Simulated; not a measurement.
# KF (Fm-3m): F_i (8-fold void), q = 0, part 2 of 3

How does the lattice of KF (Fm-3m) respond to F_i (8-fold void) at charge 0, and which states lie at the filling edge? The model is a cell of 54 host atoms with 1 F put in.

Plane-wave PAW DFT, PBEsol and HSE06; relaxation and single points of a defect supercell.

So far: Starting point; Relaxation, PBEsol.

## 2. Relaxation, PBEsol (continued)

Level of this step: plane-wave PAW DFT, PBEsol; relaxation of all atoms of a supercell; PAW set soft_1.

The steps of the relaxation:

| step | energy less that of the first step (eV) | largest force component (eV/Å) |
| --- | --- | --- |
| 1 | 0.0000 | 0.7540 |
| 2 | -0.6383 | 0.2749 |
| 3 | -0.8598 | 0.3211 |
| 4 | -0.9200 | 0.1400 |
| 5 | -0.9940 | 0.0547 |
| 6 | -1.0139 | 0.0610 |
| 7 | -1.0157 | 0.0981 |
| 8 | -1.0111 | 0.1294 |
| 9 | -1.0243 | 0.0099 |
| 10 | -1.0243 | 0.0089 |

Relaxation step 8 was tried and not accepted.

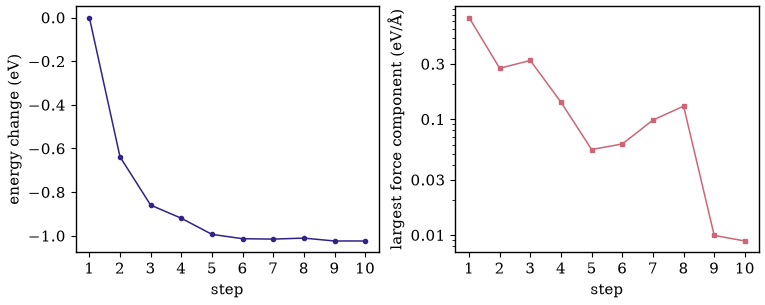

Energy and largest force along the relaxation.

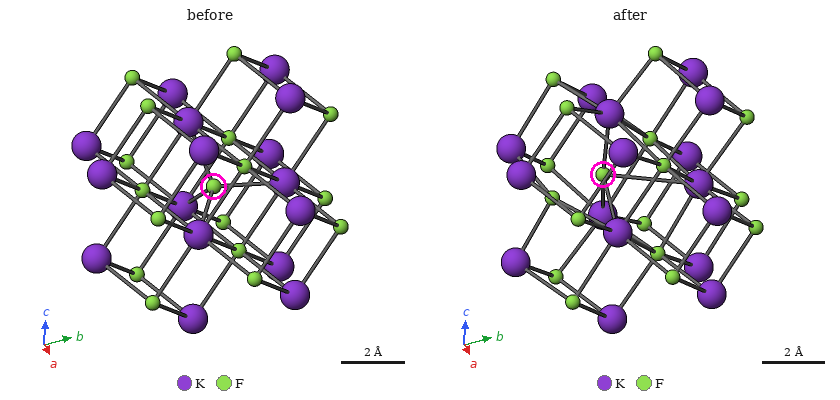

Before and after: the atoms that start within 5 Å of the centre. F55, which moves most, is ringed if it is among them.

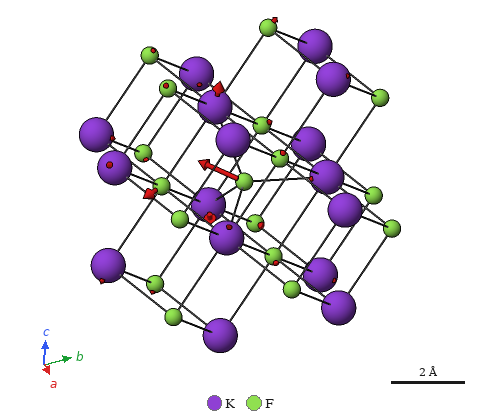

Displacements in the relaxation from the typed sites near the centre, exaggerated, the mean shift taken out; the longest in the cell stands for 1.10 Å.

The atoms that moved most (Å, from the sites as typed, ahead of the random displacement, the mean shift of all atoms taken out):

| atom | dx | dy | dz | length |
| --- | --- | --- | --- | --- |
| F55 | -0.220 | 0.223 | -1.058 | 1.104 |
| F44 | -0.322 | 0.321 | 0.020 | 0.455 |
| K51 | 0.357 | 0.243 | -0.011 | 0.432 |
| K49 | -0.242 | -0.352 | -0.010 | 0.427 |
| F34 | 0.164 | -0.009 | 0.016 | 0.165 |
| F36 | 0.007 | -0.160 | 0.016 | 0.161 |
| K9 | 0.013 | 0.138 | 0.025 | 0.141 |
| K7 | -0.137 | -0.015 | 0.026 | 0.140 |

The largest force component ends at 0.0089 eV/Å, within the tolerance of 0.02 eV/Å. The energy fell by 1.02 eV, counted from the randomly displaced start.

Neighbours of F55 at the end:

| atom | distance (Å) |
| --- | --- |
| F44 | 2.034 |
| F32 | 2.329 |
| K49 | 2.349 |
| K51 | 2.349 |
| K13 | 2.743 |
| K37 | 3.138 |
| F50 | 3.153 |
| F54 | 3.157 |
| K45 | 3.182 |

## 3. Geometry, HSE06

A change of functional changes the forces, most of all where a carrier localises, so the structure is relaxed again under HSE06.

The sampling is now the zone centre alone.

Input file q0_M1.hrelax/input.yaml:

```yaml
crystal:
  checkpoint: "../q0_M1.relax.run"
  host: checkpoint
basis:
  ecutwfc: 420
  xc_grid: 2
hamiltonian:
  xc: hse06
  pseudopotentials: { kind: paw, paw: { folder: soft_1 } }
kpoints:
  mp_grid: { grid: [1, 1, 1] }
magnetization:
  spin_polarized: true
  initial_magnetization: 1
  spin_locking: { lock_magnetization: hard }
scf:
  occupations: { method: fixed }
  max_iter: 60
output:
  forces: true
  charged_corrections:
    epsilon: 2.02
    static_epsilon: 6.21
    defect_position: [0.75, 0.75, 0.083333]
relax:
  f_tol: 0.03
  max_steps: 40
  escape_saddle: false
checkpoint:
  read: "../q0_M1.relax.run"
  write: "../q0_M1.hrelax.run"
  compress: false
  write_wavefunctions: true
  write_every: 100000
```

On the command line:

```console
> dft run input.yaml --threads 4 --pin off --max-ram 14131MiB --backend cpu --events-out ev --progress --plain --runs-dir out
```

Numbers of over 12 decimals in the logs are rounded to 6 here.

What it wrote:

```text
[...]
Warning: checkpoint.read: hamiltonian.xc differs: saved pbesol, current hse06; the SCF iterates under this deck's functional from the saved state
crystal.checkpoint: the structure is that of <dir>, a `relax` run, at its step 10: its result, under pbesol at a charge of 0 e; 55 atoms read, 0 with a starting moment; this deck's functional is hse06; crystal.structure_sha256 for this input is
exact exchange: scf.exx.singularity resolves to wigner_seitz, which cuts the screened interaction at the faces of the exchange supercell's Wigner-Seitz cell, so that each pair interacts once, at the shortest of its separations (the periodic images that this [...]
[...]
davidson cushion auto → on  (no smearing: the cushion is to keep the highest requested band from converging to the state above it; pin scf.eigensolver.cushion to override)
Crystal: 55 atoms, lattice volume = 1009.949 Å³
Basis set: ecut = 420 eV, 19795 PW (Γ), exchange–correlation on 160×160×160 points (8 copies of the dense FFT grid, shifted against one another)
Bands: 275, of which v1, the nominal top of the filled ones, is band 220 counted from 1 (219 counted from 0)
Symmetry: 1 space group operations
[...]
k-points: 1
[...]
Starting moments: Σ|m| = 1 μB on 55 of 55 sites; this step starts from the density that it was given
[...]
iter 1 solved again at ethr=2.70e-4 eV; its pass at ethr=1.00e-1 eV (dr2=1.19e0 eV) is discarded
[...]
SCF iter   9: F=-64222.253776 eV  HF=-64222.253776 eV  |F-HF|=3.20e-8  |Δ(HF+E_count)|=   4.78e-7  Δρ=3.22e-6 (↑2.45e-6 ↓3.22e-6)  dr2=8.03e-8  dr2_m=3.75e-8  M=1.000 μB ∫|m|=1.096 μB  ethr=5.18e-11  ⟨swp⟩=6.5  Hψ=1948  notcnv=0
SCF 1 converged in 9 iterations: F = -64222.253776 eV  dr2 = 8.03e-8
[...]
Exchange kernel: α = 0.2500, screened, ω = 0.2079 Å⁻¹, Wigner–Seitz truncation, v(0) = 920.7640 eV·Å³, q-mesh 1×1×1, nearest image of the exchange supercell L = 11.26 Å, pair-density grid 45×45×45, without the augmentation charges, whose exchange is taken in [...]
Frozen-core exchange: fock
[...]
SCF iter   1: F=—  HF=-64240.621259 eV  |F-HF|=—  |Δ(HF+E_count)|=         —  Δρ=5.09e-3 (↑3.67e-3 ↓5.09e-3)  dr2=7.68e-1  dr2_m=3.00e-2  M=1.000 μB ∫|m|=1.140 μB  β_m=0.30  ethr=9.53e-5  ⟨swp⟩=5.0  Hψ=2983  notcnv=0
eigensolver tolerance schedule calibrated: the retry pair's looser diagonalisation under-reported the residual by θ = 0.42 (0.14/decade); [...]
SCF iter   2: F=—  HF=-64240.548319 eV  |F-HF|=—  |Δ(HF+E_count)|=   7.29e-2  Δρ=3.43e-3 (↑2.19e-3 ↓3.43e-3)  dr2=1.97e-1  dr2_m=2.74e-2  M=1.000 μB ∫|m|=1.141 μB  β_m=0.42  ethr=8.44e-5  ⟨swp⟩=3.0  Hψ=1409  notcnv=0
[...]
SCF iter   8: F=-64240.502918 eV  HF=-64240.502919 eV  |F-HF|=1.30e-6  |Δ(HF+E_count)|=   1.38e-5  Δρ=1.25e-5 (↑1.16e-5 ↓1.25e-5)  dr2=1.72e-6  dr2_m=7.56e-7  M=1.000 μB ∫|m|=1.147 μB  ethr=8.12e-9  ⟨swp⟩=5.0  Hψ=1591  notcnv=0
SCF 2 stopped early in 8 iterations: F = -64240.502918 eV  dr2 = 1.72e-6
  Residual-converged pass: ⟨swp⟩=3.0  Hψ=1465  notcnv=0  max |occ|·‖R‖ = 4.7e-6 eV (tolerance 6.7e-6 eV)  dr2=1.73e-6  dr2_m=7.57e-7  dr2_onsite=2.66e-7  max |Δocc| = 0.0e0
hybrid outer 1: dexx = +1.529e-1 eV, tail = 1.84e-4 eV
SCF iter   1: F=—  HF=-64240.503796 eV  |F-HF|=—  |Δ(HF+E_count)|=         —  Δρ=2.37e-5 (↑1.94e-5 ↓2.37e-5)  dr2=5.88e-6  dr2_m=6.69e-7  M=1.000 μB ∫|m|=1.147 μB  β_m=0.30  ethr=2.09e-7  ⟨swp⟩=4.0  Hψ=1392  notcnv=0
[...]
SCF iter   6: F=-64240.503799 eV  HF=-64240.503799 eV  |F-HF|=1.46e-8  |Δ(HF+E_count)|=   1.03e-7  Δρ=1.18e-6 (↑8.16e-7 ↓1.18e-6)  dr2=2.06e-8  dr2_m=2.39e-9  M=1.000 μB ∫|m|=1.147 μB  ethr=1.32e-10  ⟨swp⟩=4.0  Hψ=1286  notcnv=0
SCF 3 converged in 6 iterations: F = -64240.503799 eV  dr2 = 2.06e-8
[...]
hybrid outer 2: dexx = +4.267e-6 eV, tail = 1.12e-7 eV, Δε = 1.93e-3 eV (about 4.94e-5 eV left of the loop's levels), ΔF = 1.12e-2 eV/Å (tail 1.10e-3)
this state was not tested for a lower state beside it, because the functional holds exact exchange (a hybrid, or Hartree-Fock), whose exchange loop this test does not read (fock_operator); [...]
relax step   1: F+E_penalty+E_count = -64240.50379971 eV  Δ(F+E_penalty+E_count) = +0.000e0 eV  max|allowed force component| = 3.932e-1 eV/Å  Δτ_max = 0.0000 Å  (23 SCF iters, accepted)
[...]
relax step   2: F+E_penalty+E_count = -64240.53569770 eV  Δ(F+E_penalty+E_count) = -3.190e-2 eV  max|allowed force component| = 3.572e-1 eV/Å  Δτ_max = 0.0528 Å  (15 SCF iters, dr2 threshold 9.66e-6 eV, accepted)
relax step   3: F+E_penalty+E_count = -64240.56209743 eV  Δ(F+E_penalty+E_count) = -2.640e-2 eV  max|allowed force component| = 4.163e-1 eV/Å  Δτ_max = 0.1143 Å  (17 SCF iters, dr2 threshold 7.98e-6 eV, accepted)
relax step   4: F+E_penalty+E_count = -64240.58643304 eV  Δ(F+E_penalty+E_count) = -2.434e-2 eV  max|allowed force component| = 1.120e-1 eV/Å  Δτ_max = 0.0474 Å  (13 SCF iters, dr2 threshold 1.00e-4 eV, accepted)
relax step   5: F+E_penalty+E_count = -64240.58643317 eV  Δ(F+E_penalty+E_count) = -1.355e-7 eV  max|allowed force component| = 1.185e-1 eV/Å  Δτ_max = 0.0000 Å  (5 SCF iters, accepted)
relax step   6: F+E_penalty+E_count = -64240.63181656 eV  Δ(F+E_penalty+E_count) = -4.538e-2 eV  max|allowed force component| = 6.267e-2 eV/Å  Δτ_max = 0.2000 Å  (23 SCF iters, dr2 threshold 1.02e-6 eV, accepted)
relax step   7: F+E_penalty+E_count = -64240.65421487 eV  Δ(F+E_penalty+E_count) = -2.240e-2 eV  max|allowed force component| = 3.104e-2 eV/Å  Δτ_max = 0.2000 Å  (22 SCF iters, dr2 threshold 1.10e-6 eV, accepted)
[...]
relax step   8: F+E_penalty+E_count = -64240.65632047 eV  Δ(F+E_penalty+E_count) = -2.106e-3 eV  max|allowed force component| = 2.891e-2 eV/Å  Δτ_max = 0.1350 Å  (21 SCF iters, accepted)
hybrid SCF converged: 3 outer / 21 inner (+0 warm-up), last move |dexx| = 6.50e-8 eV, tail = 1.07e-9 eV
Magnetization: 1.0000 μB (220.0000 up, 219.0000 down)
Absolute magnetization: 1.1315 μB (∫|ρ↑−ρ↓|, with the PAW one-centre terms)
[...]
Per-site moments (μB) at R_I (Å): [(-7.110119347287226e-7, 1.082883), (0.00957512, 1.077480), (-3.562764466018121e-5, 1.081283), [... 52 left out ...]
Free energy (F): -64240.656320 eV
[...]
Internal energy: -64240.656320 eV  (E = F + TS)
E sigma→0 (E₀):  -64240.656320 eV
Fermi energy:    0.140053 (↑ 0.140053, ↓ 0.103394) eV
[...]
--- Forces (eV/Å), atoms counted from 1 ---
  atom   1  K     -0.00359916     0.00497646    -0.00153600
  atom   2  F     -0.00300107     0.00261691     0.00290251
  [... 10 atoms left out ...]
  atom  13  K      0.00560124     0.00207986     0.00626255
  [... 18 atoms left out ...]
  atom  32  F      0.01155574    -0.01213917     0.00398086
  [... 4 atoms left out ...]
  atom  37  K     -0.01150770     0.00325226     0.00651607
  [... 6 atoms left out ...]
  atom  44  F     -0.01201713     0.01202361     0.02891128
  atom  45  K     -0.00012962    -0.00913603    -0.01731105
  [... 3 atoms left out ...]
  atom  49  K     -0.01151115     0.01488402     0.00758623
  atom  50  F      0.00644459    -0.00600423    -0.00481184
  atom  51  K     -0.01373545     0.01081981     0.00626406
  [... 2 atoms left out ...]
  atom  54  F      0.00084857    -0.00192163    -0.00459651
  atom  55  F      0.02500339    -0.02532176    -0.01621101
  max |Σ_I F_I| component: 8.69e-5 eV/Å
--- Band table (eV) ---
[...]
guard bands above this table: 25 of the run's 275 bands. The solve was not asked for them (output.publish_guard_bands: true or output.eigenvalues: true publishes all)
--- Relaxed structure (8 steps of the walk, 8 accepted, 0 SCFs on fresh bases) ---
  F+E_penalty+E_count = -64240.65632047 eV   max|allowed force component| = 2.891e-2 eV/Å
  atoms:
    - { symbol: K, position: [-0.001345, -0.000579, -0.001640] }
    - { symbol: F, position: [0.171626, 0.165414, 0.164276] }
    [... 10 atoms left out ...]
    - { symbol: K, position: [-0.005604, 0.663288, 0.003756] }
    [... 18 atoms left out ...]
    - { symbol: F, position: [0.494704, 0.841269, 0.164817] }
    [... 4 atoms left out ...]
    - { symbol: K, position: [0.665656, -6.271119079970244e-6, 0.000153] }
    [... 6 atoms left out ...]
    - { symbol: F, position: [0.910985, 0.412878, 0.170857] }
    - { symbol: K, position: [0.670418, 0.342987, 0.326303] }
    [... 3 atoms left out ...]
    - { symbol: K, position: [0.650427, 0.684782, -0.022949] }
    - { symbol: F, position: [0.831117, 0.837094, 0.168709] }
    - { symbol: K, position: [0.650473, 0.684775, 0.353313] }
    [... 2 atoms left out ...]
    - { symbol: F, position: [0.830729, 0.837461, 0.828680] }
    - { symbol: F, position: [0.757504, 0.586396, 0.160844] }
```

It took 36 min on 4 threads of Arm Neoverse V1, shared host; peak memory 3.1 GiB.

Relaxation path:

| step | energy less that of the first step (eV) | largest force component (eV/Å) |
| --- | --- | --- |
| 1 | 0.0000 | 0.3932 |
| 2 | -0.0319 | 0.3572 |
| 3 | -0.0583 | 0.4163 |
| 4 | -0.0826 | 0.1120 |
| 5 | -0.0826 | 0.1185 |
| 6 | -0.1280 | 0.0627 |
| 7 | -0.1504 | 0.0310 |
| 8 | -0.1525 | 0.0289 |

The atoms that moved most (Å):

| atom | dx | dy | dz | length |
| --- | --- | --- | --- | --- |
| F55 | -0.457 | 0.454 | -0.183 | 0.670 |
| F44 | -0.329 | 0.331 | -0.094 | 0.476 |
| K51 | -0.045 | -0.212 | 0.027 | 0.219 |
| K49 | 0.213 | 0.040 | 0.026 | 0.218 |
| K9 | 0.080 | 0.144 | 0.005 | 0.165 |
| K7 | -0.145 | -0.078 | 0.004 | 0.165 |
| K37 | 0.073 | -0.071 | 0.046 | 0.112 |
| F48 | 0.091 | -0.026 | 0.017 | 0.096 |

The largest force component ends at 0.0289 eV/Å, within the tolerance of 0.03 eV/Å. The energy fell by 0.15 eV.

Neighbours of F55 at the end:

| atom | distance (Å) |
| --- | --- |
| F44 | 1.848 |
| K51 | 2.415 |
| K49 | 2.415 |
| K13 | 2.656 |
| K45 | 2.775 |
| F32 | 2.916 |
| F50 | 3.366 |
| F54 | 3.367 |

Among the atoms that came to bonding distance: F44–F55 1.85 Å (from 2.03).

[end of part 2 of 3]

[Logs are printed without paths, hosts, clocks, repeated set-up lines and the standing remarks that a program may print on its own settings, such as how far it seeks lower states.]

[Hosts, paths, dates, database ids (printed as entryN), source tags and the programs' standing remarks are cut or masked in the printed files.]

[A defect's name tells the site on which it was built; relaxed atoms can leave that site.]

[For some hosts the program warned that the k-mesh of the response run may be too coarse for force constants and the static dielectric constant; such warnings are not shown here.]
